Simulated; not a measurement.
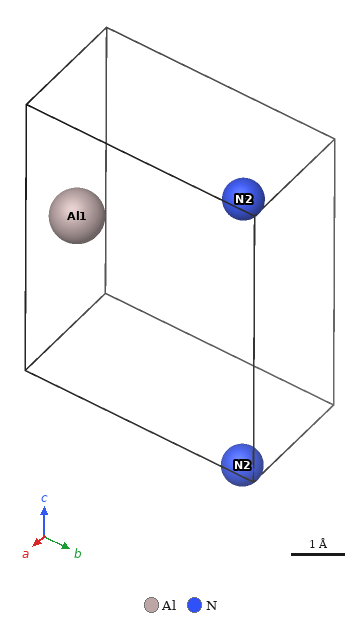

Fig. 1: The structure as given in the input (ball-and-stick view of the reduced cell, seen slightly off an axis; atoms are numbered from 1 in the order of the input).

Single-point calculation of AlN

- system: AlN (P1, 2 atoms in the cell)
- method: DFT, PBE, plane waves, PAW, no spin polarisation

The structure derives from a Materials Project entry. Some settings of this run were made unusual or wrong on purpose. Figures and captions count atoms from 1; the log counts them from 0 in places.

## Input file
```yaml
crystal:
  lattice:
    - [0.00422915, 3.66867223, 3.72242089]
    - [3.73422406, 0.00026913, 3.72638091]
    - [3.72292069, 3.66132889, 0.01157249]
  atoms:
    - { symbol: Al, position: [0.4953256742, 0.4114384832, 0.5086212066] }
    - { symbol: "N", position: [0.0046743258, 0.0885615168, -0.0086212066] }
basis:
  ecutwfc: 420
kpoints:
  mp_grid: { grid: [10, 10, 10] }
hamiltonian:
  xc: pbe
scf:
  occupations: { method: gaussian, width: 0.02 }
  max_iter: 60
output:
  forces: true
  eigenvalues: true
  stress: true
```

Launch command:
```bash
dft run input.yaml --threads 1 --pin off --max-ram 1331MiB --backend cpu --events-out ev --progress --plain --runs-dir out
```

## Log
```
Engine: dft, x86_64-unknown-linux-gnu
Pseudopotentials: kind: paw
Pseudopotential: Al, paw, valence charge 3, recommended cutoff 420 eV (normal), Al.paw
Pseudopotential: N, paw, valence charge 5, recommended cutoff 420 eV (normal), N.paw
Functional definition: PBE
  parameter kappa = 0.804
  parameter beta = 0.06672455060314922
  exchange = pbe_x(kappa = kappa, mu = beta*pi^2/3)
  correlation = pbe_c(beta = beta)
Crystal: 2 atoms, lattice volume = 101.569 Å³
Basis set: ecut = 420 eV, 1969 PW (Γ), exchange–correlation on 72×72×72 points (8 copies of the dense FFT grid, shifted against one another)
Bands: 8, of which v1, the nominal top of the filled ones, is band 4 counted from 1 (3 counted from 0)
Symmetry: 1 space group operations
Space group: P1 (ITA 1), of the structure as read, at distance tolerance 4.7e-5 Å
k-points: 504 of 1000 (time reversal used)
Non-local potential: Al, projectors of the file, l = 0: 2, l = 1: 2, l = 2: 1
Non-local potential: N, projectors of the file, l = 0: 2, l = 1: 2, l = 2: 1
PAW form: soft (Blöchl's): semilocal exchange-correlation on the pseudo side does not see the compensation charge
PAW one-centre angular grid: Al, 110 points (default); XC on 64 Gauss nodes
PAW one-centre angular grid: N, 110 points (default); XC on 64 Gauss nodes
Initial density: superposition of atomic densities (neutral atoms: chi_scale 0, normalization atom), corrected by the library's trained network
Initial wavefunctions: pseudopotential atomic-orbital guess
Functional: x = pbe(κ = 0.804, μ = 0.2195149727645171), c = pbe(β = 0.06672455060314922)
SCF iter   1: F=—  HF=-913.883933 eV  |F-HF|=—  |Δ(HF+E_count)|=         —  Δρ=1.34e-2  dr2=1.14e-1  ethr=1.77e-3  ⟨swp⟩=6.7  Hψ=35797  notcnv=0
preconditioner: auto → LDOS  [metal: Δε(μ)=0.004 eV  Ē_g=3.536 eV  σ=0.020 eV  W_gap=0.11  n_scr=14 (ndim 8)  ℏωp=9.0 eV  f_vac=0.055  D(μ)=3.61/eV (n_scr^D=26)  β→1.0]
SCF iter   2: F=—  HF=-913.882891 eV  |F-HF|=—  |Δ(HF+E_count)|=   1.04e-3  Δρ=1.89e-2  dr2=1.20e-1  ethr=1.43e-3  ⟨swp⟩=2.0  Hψ=10057  notcnv=0
SCF iter   3: F=—  HF=-913.871812 eV  |F-HF|=—  |Δ(HF+E_count)|=   1.11e-2  Δρ=2.75e-3  dr2=3.97e-3  ethr=1.43e-3  ⟨swp⟩=1.0  Hψ=4034  notcnv=0
SCF iter   4: F=—  HF=-913.873093 eV  |F-HF|=—  |Δ(HF+E_count)|=   1.28e-3  Δρ=1.43e-3  dr2=7.52e-4  ethr=4.96e-5  ⟨swp⟩=3.0  Hψ=7233  notcnv=0
SCF iter   5: F=—  HF=-913.873109 eV  |F-HF|=—  |Δ(HF+E_count)|=   1.62e-5  Δρ=3.05e-4  dr2=7.20e-5  ethr=9.40e-6  ⟨swp⟩=1.0  Hψ=4032  notcnv=0
SCF iter   6: F=—  HF=-913.873174 eV  |F-HF|=—  |Δ(HF+E_count)|=   6.49e-5  Δρ=1.70e-4  dr2=1.55e-5  ethr=9.00e-7  ⟨swp⟩=2.7  Hψ=5601  notcnv=0
SCF iter   7: F=—  HF=-913.873175 eV  |F-HF|=—  |Δ(HF+E_count)|=   1.06e-6  Δρ=7.84e-5  dr2=2.99e-6  ethr=1.94e-7  ⟨swp⟩=1.0  Hψ=4032  notcnv=0
SCF iter   8: F=—  HF=-913.873175 eV  |F-HF|=—  |Δ(HF+E_count)|=   3.57e-7  Δρ=2.00e-5  dr2=2.90e-7  ethr=3.74e-8  ⟨swp⟩=1.0  Hψ=4032  notcnv=0
SCF iter   9: F=-913.873176 eV  HF=-913.873176 eV  |F-HF|=3.89e-9  |Δ(HF+E_count)|=   2.12e-7  Δρ=7.90e-6  dr2=5.73e-8  ethr=1.25e-9  ⟨swp⟩=5.1  Hψ=18976  notcnv=0
SCF 1 converged in 9 iterations: F = -913.873176 eV  dr2 = 5.73e-8
  greatest PAW one-centre occupation: 0.839 electrons in one spin orbital (limit 2), on the N atom at site 1 (counted from 0), in its partial waves of l = 0
SCF converged after 9 iterations
Free energy (F): -913.873176 eV
Harris-Foulkes:  -913.873176 eV  (|F-HF|=3.89e-9)
Internal energy: -913.872168 eV  (E = F + TS)
E sigma→0 (E₀):  -913.872672 eV
Entropy (-TS):   -0.001008 eV (-0.504 meV/atom)
Fermi energy:    -1.956231 eV
--- Per-component energies (eV) ---
  E_band       = -45.667902
  E_kinetic    = 130.629376
  E_local      = -359.469168  (includes V_loc(G=0)·N_el)
  E_nonlocal   = 58.562860
  E_hartree    = 118.072344
  E_xc         = -89.734226
  E_vxc        = -91.475229  (∫ρ·V_xc dr)
  E_paw        = -592.072360  (= ΣΔE_a)
  E_vpaw       = -20.057351  (= ΣTr[D̂ρ^β])
  E_aug_tail   = 0.000076  (compensation charges beyond the density's cutoff)
  E_ewald      = -179.861070
  E_smearing   = -0.001008  (= −TS)
  E_closure    = 0.000000  (closes the sum)
  Σ components = -913.873176   (vs F -913.873176, Δ=0.00e0)
--- Forces (eV/Å), atoms counted from 1 ---
  atom   1  Al    -0.60524737     0.03036042    -0.79270774
  atom   2  N      0.60521980    -0.03036203     0.79269973
  max |Σ_I F_I| component: 2.76e-5 eV/Å
--- Stress (GPa, compression-positive) ---
       -6.261881      -0.059548       2.099463
       -0.059549      -4.717409      -0.113387
        2.099459      -0.113386      -6.986405
  P = ⅓ Tr σ = -5.9886 GPa (-59.886 kbar)
--- Band table (eV; the first three rows and the last of 504) ---
  k-point 0: bands = ["-13.2423", "-5.2211", "-2.2245", "-1.9371", "-1.8863", "1.3256", "1.3659", "1.9066"]
  k-point 1: bands = ["-13.2391", "-5.2273", "-2.2138", "-1.9475", "-1.8687", "1.2040", "1.3662", "1.7601"]
  k-point 2: bands = ["-13.2307", "-5.2430", "-2.1882", "-1.9710", "-1.8161", "0.8174", "1.3495", "1.5936"]
  k-point 503: bands = ["-13.2154", "-5.1118", "-2.2656", "-1.9636", "-1.7954", "-0.2267", "1.0541", "1.5030"]
```

## Outcome

```csv
quantity,value
outcome,converged
space group (tolerance 0.01 Å),P1 (1)
electrons treated,8
free energy,−913.8732 eV
Fermi energy,−1.956 eV
gap on the k-point mesh,none (metallic)
pressure,−5.99 GPa
largest force (length of the vector),0.998 eV/Å
hardware,"1 thread of an x86-64 CPU, shared host"
wall time,70 s
peak memory,0.87 GiB
```

A setting was made wrong on purpose: a lattice typed in bohr (`crystal.lattice`). Numbers in bohr are read as ångström, so the cell is 1.89 times too large and the atoms hardly bond. The program still converged, but the numbers can't be taken as results for the intended system.
